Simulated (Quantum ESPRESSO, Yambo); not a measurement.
# CuCl (Nantokite): G0W0 with Yambo, start to end, part 3 of 3

Aim: the G0W0 gap of CuCl (Nantokite) on PBE, step by step.

Quantum ESPRESSO 7.5 and Yambo 5.3.0; PBE and many-body steps on it, plane waves. Known limits of the many-body steps: not at the basis limit; d shell near the gap, gap tends to lie low; coarse k mesh.

So far. Step 3 (Bands along the symmetry lines): The gap is 0.533 eV, as in the run before at this level. Step 4 (Empty states on the mesh, 4×4×4 mesh, 478 bands): On this mesh the gap is 0.533 eV.

The database entry behind the starting cell differs from later determinations by our own check (0.1 to 0.3 % short, probably kX units), so it need not match the best structure at ambient conditions.

In doubt: a PseudoDojo file used here is known to give poor structures and forces, which bears on pressures, cells, forces and phonons.

### Step 6. Screening and self-energy, 4×4×4 mesh, 478 bands, screening to 353.7 eV

G0W0 replaces the xc potential by the self-energy, built once from these orbitals. Only a window of levels is corrected, while the sums run over the empty bands that the input names.

This step: G0W0 on PBE, plane waves, norm-conserving pseudopotentials.

gw3.in reads:

```
HF_and_locXC
gw0
dyson
ppa
em1d
rim_cut
RandQpts= 1000000
RandGvec= 1 RL
EXXRLvcs= 84 Ry
VXCRLvcs= 336 Ry
Chimod= "HARTREE"
% BndsRnXp
 1 | 478 |
%
NGsBlkXp= 26 Ry
% LongDrXp
 1 | 1 | 1 |
%
% GbndRnge
 1 | 478 |
%
DysSolver= "n"
ExtendOut
PPAPntXp= 27.21138 eV
% QPkrange
 1 | 1 | 12 | 15 |
%
```

Started as:

```sh
OMP_NUM_THREADS=1 mpirun -n 4 yambo -F gw3.in -J gw3 -C gw3 > gw3.log
```

Output:

```text
 Yambo, version 5.3.0

 [02] CORE Variables Setup
 =========================

  [... cell, symmetries and grids as in the set-up ...]

  [02.05] Energies & Occupations
  ==============================

  [X] === General ===
  [X] Electronic Temperature                        :  0.000000  0.000000 [eV K]
  [X] Bosonic    Temperature                        :  0.000000  0.000000 [eV K]
  [X] Finite Temperature mode                       : no
  [X] El. density                                   :  0.65838E+24 [cm-3]
  [X] Fermi Level                                   :  7.622151 [eV]

  [X] === Gaps and Widths ===
  [X] Conduction Band Min                           :  0.533284 [eV]
  [X] Valence Band Max                              :  0.000000 [eV]
  [X] Filled Bands                                  :  13
  [X] Empty Bands                                   :    14   478
  [X] Direct Gap                                    :  0.533284 [eV]
  [X] Direct Gap localized at k                     :  1
  [X] Indirect Gap                                  :  0.533284 [eV]
  [X] Indirect Gap between kpts                     :  1  1
  [X] Last valence band width                       :  1.105528 [eV]
  [X] 1st conduction band width                     :  4.500600 [eV]

 [03] Transferred momenta grid and indexing
 ==========================================

 IBZ Q-points                                      :   8
 BZ  Q-points                                      :   64

 K/Q-points units:
 rlu = crystal or reduced units; cc = cartesian coordinates; iku = interal k-units

 Q [1]          [rlu]:  0.000000  0.000000  0.000000
 Q [2]          [rlu]: -0.90400E-17 -0.90400E-17  0.25000
 Q [3]          [rlu]:  0.18080E-16  0.18080E-16 -0.50000
 Q [4]          [rlu]: -0.47661E-17  0.25000      0.25000
 Q [5]          [rlu]: -0.90400E-17  0.25000      0.50000
 Q [6]          [rlu]:  0.18080E-16  0.25000     -0.25000
 Q [7]          [rlu]:  0.95323E-17 -0.50000     -0.50000
 Q [8]          [rlu]:  0.250000 -0.500000 -0.250000

 [04] Coloumb potential Random Integration (RIM)
 ===============================================

  [04.01] RIM initialization
  ==========================

  * Diagonal components only detected *

  8 x (sBL volume)        :  0.116348 [a.u.]
  sBZ random points       :  1000000
  Points outside the sBZ  :   7996195
  RL volume               :  0.930780 [a.u.]
  Integrated volume       :  0.931223 [a.u.]

  [04.02] RIM integrals
  =====================

  Gamma point sphere radius             :  0.088553 [a.u.]
  Points outside the sphere             :   799659
  [Int_sBZ(q=0) 1/q^2]*(Vol_sBZ)^(-1/3) =:  7.764404
                                 should be <:  7.795600

  Summary of Coulomb integrals for non-metallic bands |Q|[au] RIM/Bare

  Q [1] 0.100000E-4 0.995998 * Q [2] 0.266336 1.064860
  Q [4] 0.307538 1.063731 * Q [6] 0.434925 1.026772
  Q [5] 0.509994 1.019350 * Q [3] 0.532672 1.017217
  Q [7] 0.615076 1.013507 * Q [8] 0.687676 1.010541

 [05] Dipoles
 ============

  [05.01] Setup: observables and procedures
  =========================================

 [06] Dynamic Dielectric Matrix (PPA)
 ====================================

 [WR./gw3//ndb.pp]---------------------------------------------------------------
  Brillouin Zone Q/K grids (IBZ/BZ)                :    8   64    8   64
  RL vectors                                       :   4279 [WF]
  Coulomb cutoff potential                         : none
  Electronic Temperature                           :  0.000000 [K]
  Bosonic    Temperature                           :  0.000000 [K]
  PPA    diel. fun.  energies                      : Perdew, Burke & Ernzerhof(X)+Perdew, Burke & Ernzerhof(C)
  wavefunctions                                    : Perdew, Burke & Ernzerhof(X)+Perdew, Burke & Ernzerhof(C)
  Global Gauge                                     : length
  X matrix size                                    :   645
  X band range                                     :     1   478
  X e/h energy range                               : -1.000000 -1.000000 [eV]
  X Time ordering                                  : R
  X Hxc Kernel                                     : HARTREE
  X Drude frequency                                :  0.000000  0.000000
  X poles                                          :  100.0000 [o/o]
  RL vectors in the sum                            :   4279
  [r,Vnl] included                                 : yes
  Field direction                                  :  0.577350E-5  0.577350E-5  0.577350E-5
  BZ energy Double Grid                            : no
  BZ energy DbGd points                            : 0
  BZ Q point size factor                           : -1.000000
  X Optical Averaged directions                    : none

 [07] Local Exchange-Correlation + Non-Local Fock
 ================================================

 [VXC] Plane waves :  27725
 [EXS] Plane waves :   3527

 QP @ state[ 1 ] K range:  1  1
 QP @ state[ 1 ] b range:  12  15

 [xc] Functional : Perdew, Burke & Ernzerhof(X)+Perdew, Burke & Ernzerhof(C)
 [xc] LIBXC used to calculate xc functional
  PP Number of Atomic Species                      :  2
  NLCC RL compoments                               :  27725
  PP Number of Atomic Species                      :  2
  NLCC RL compoments                               :  27725

 [xc] E_xc :  -20.64911 [Ha]
      E_xc :  -41.29822 [Ry]

  Local XC kind (lXC) : Perdew, Burke & Ernzerhof(X)+Perdew, Burke & Ernzerhof(C)
  Non-Local XC kind (nlXC) : Hartree-Fock

  Corrections @ K [1] :  [eV]
 <12|nlXC|12> = -35.76023  0.14772E-16 <12|lXC|12> = -28.89121 -0.37763E-15
 <13|nlXC|13> = -35.76032 -0.53899E-17 <13|lXC|13> = -28.89121 -0.15341E-15
 <14|nlXC|14> = -5.950915  0.28033E-17 <14|lXC|14> = -10.29704  0.47204E-16
 <15|nlXC|15> = -6.008371 -0.11586E-17 <15|lXC|15> = -11.24837 -0.23602E-16

 [08] Dyson equation: Newton solver
 ==================================

  [08.01] G0W0 (W PPA)
  ====================

  [  GW  ] Bands range     :     1   478
  [GW/PPA] G damping       :  0.100000 [eV]

  QP @ state[ 1 ] K range:  1  1
  QP @ state[ 1 ] b range:  12  15

   Sc/G bands                                       :     1   478
   Sc/G damping                                     :  0.100000 ev
   Sc bands terminator                              : no
   Sx RL components                                 :   3527

   QP @ state[ 1 ] K range                          :  1  1
   QP @ state[ 1 ] b range                          :  12  15
   GF energies kind                                 : Perdew, Burke & Ernzerhof(X)+Perdew, Burke & Ernzerhof(C)
   GF WF`s kind                                     : Perdew, Burke & Ernzerhof(X)+Perdew, Burke & Ernzerhof(C)
   Xs energies kind                                 : Perdew, Burke & Ernzerhof(X)+Perdew, Burke & Ernzerhof(C)
   Xs WF`s kind                                     : Perdew, Burke & Ernzerhof(X)+Perdew, Burke & Ernzerhof(C)

 [11] Game Over & Game summary
```

This step gave:

| Item | Value |
| --- | --- |
| G0W0 gap on the points computed | 1.141 eV |
| starting gap on the mesh | 0.5333 eV |
| k of the valence top | 0, 0, 0 |
| k of the conduction bottom | 0, 0, 0 |
| least direct G0W0 gap on the computed points | 1.141 eV |
| Z at the valence top | 0.7417 |
| Z at the conduction bottom | 0.8155 |

The gap on the mesh goes from 0.53 eV to 1.14 eV, a correction of +0.61 eV.

Limits: finite bands, cutoff and mesh; d shell near the gap, gap tends to lie low; coarse k mesh. v1 is the top filled band, c1 the lowest empty one. The levels before and after the correction (eV, zero at the valence-band top of each column):

|  | conduction bottom | valence top |
| --- | --- | --- |
| Kohn-Sham | 0.53 | 0.00 |
| G0W0 | 1.14 | 0.00 |

|  | level | energy (eV) |
| --- | --- | --- |
| Kohn-Sham | Γ v2-v1 | 0.000 |
| Kohn-Sham | Γ c1 | 0.533 |
| Kohn-Sham | Γ c2 | 6.641 |
| G0W0 | Γ v2-v1 | 0.000 |
| G0W0 | Γ c1 | 1.141 |
| G0W0 | Γ c2 | 7.650 |

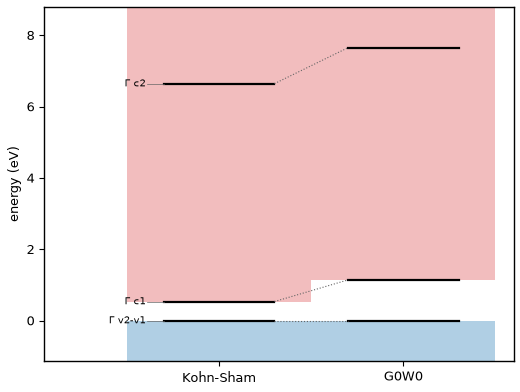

Levels before and after the correction. Shaded: valence and conduction bands.

### Step 7. Where the time went

Times are wall times on the hardware named with each run, good to a factor of about two.

| step | time | memory (GiB) |
| --- | --- | --- |
| ground state | 7.4 s | 0.25 |
| bands along the symmetry lines | 5.7 s | 0.22 |
| empty states on the mesh | 75 s | 0.87 |

### Step 8. Summary of results

| Quantity | Value |
| --- | --- |
| PBE gap | 0.53 eV, direct |
| G0W0 gap on the mesh | 1.14 eV |
| GW settings | 4×4×4 mesh, 478 bands, screening to 353.7 eV, Godby-Needs plasmon pole |
| known limits | not at the basis limit; d shell near the gap, gap tends to lie low; coarse k mesh |

**Reading.** G0W0 moves the gap on the mesh from 0.53 eV to 1.14 eV (+0.61 eV), with Z of 0.74 and 0.82 at the edges. Only 1 of the mesh's irreducible points was corrected, so a valley elsewhere could overtake. The dearest step here is «screening and self-energy». Bands and cutoff are finite, so the gap is not at the basis limit. The miss can reach some tenths of an eV and take either sign; the mesh is an error of its own. In the G0W0 run levels were corrected at 1 k point alone, so a gap called «on the mesh» is the least over those, and an edge elsewhere would be missed. The 4×4×4 mesh is coarse for this cell, which bears on the long-range parts of exchange and screening. A d shell, filled or nearly so, lies near the gap. One-shot GW converges very slowly in bands there, not always from below, and on a semilocal start the gap tends to come out low; starts rich in exact exchange can overshoot instead.

[Paths, hosts, dates, memory and timing lines, banners, echoed tables and standing remarks are left out of the program output.]

[Logs are printed without paths, hosts, clocks, repeated set-up lines and the standing remarks that a program may print on its own settings, such as how far it seeks lower states.]

[Runs of the session that timed out or met a known fault of the program may be left out.]

[Hosts, paths, dates, database ids (printed as entryN), source tags and the programs' standing remarks are cut or masked in the printed files.]
